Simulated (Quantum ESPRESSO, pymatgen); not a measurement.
# Lattice constants of TiSe: measured and computed

TiSe, hexagonal, space group P6₃/mmc (No. 194); a = 3.559 Å and c = 6.220 Å, as measured (Crystal Structures 1, 85 (1963)). The cell and the atoms were relaxed at zero pressure with three functionals in Quantum ESPRESSO.

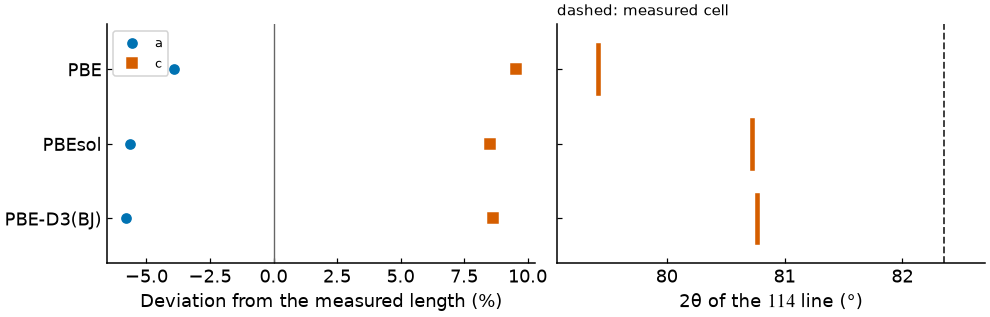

The volume deviates by −3.6 % with PBE-D3(BJ), the smallest cell, to +1.1 % with PBE, the largest. The dispersion correction in PBE-D3(BJ) makes the cell's volume 4.6 % smaller than with PBE alone. Measured against experiment, every functional gives a larger c/a, by 14.0 % or more. That can be an error that they share or lie with the measured cell, its temperature for one. In a powder pattern that matters: with Cu Kα radiation (1.5418 Å) the (114) line stands at 82.35° for the measured cell and between 79.42° and 80.76° for the computed ones. The computed cells leave out thermal expansion and zero-point motion, which usually make a real cell slightly larger; the temperature of the measurement isn't recorded.

```
functional  a (Å)  c (Å)  volume (%)
  measured  3.559  6.220            
PBE-D3(BJ)  3.353  6.757        −3.6
    PBEsol  3.359  6.751        −3.4
       PBE  3.419  6.813        +1.1
```

Measured cost of the runs behind these results (TiSe), on shared hosts:

| program | run | level | atoms | k-mesh | cutoff | hardware | wall time |
| --- | --- | --- | --- | --- | --- | --- | --- |
| pymatgen | X-ray powder pattern | – | – | – | – | 4 threads of Arm Neoverse N1 | 2.8 s |
| Quantum ESPRESSO's pw.x | cell relaxation | PBE | 4 | 9×9×5 | 544.2 eV | 4 MPI ranks of Arm Neoverse N1 | 2.2 min |
| Quantum ESPRESSO's pw.x | cell relaxation | PBEsol | 4 | 9×9×5 | 544.2 eV | 4 MPI ranks of Arm Neoverse N1 | 2.1 min |
| Quantum ESPRESSO's pw.x | cell relaxation | PBE-D3(BJ) | 4 | 9×9×5 | 544.2 eV | 4 MPI ranks of Arm Neoverse N1 | 2.2 min |

[This study's Quantum ESPRESSO runs used version 7.5.]
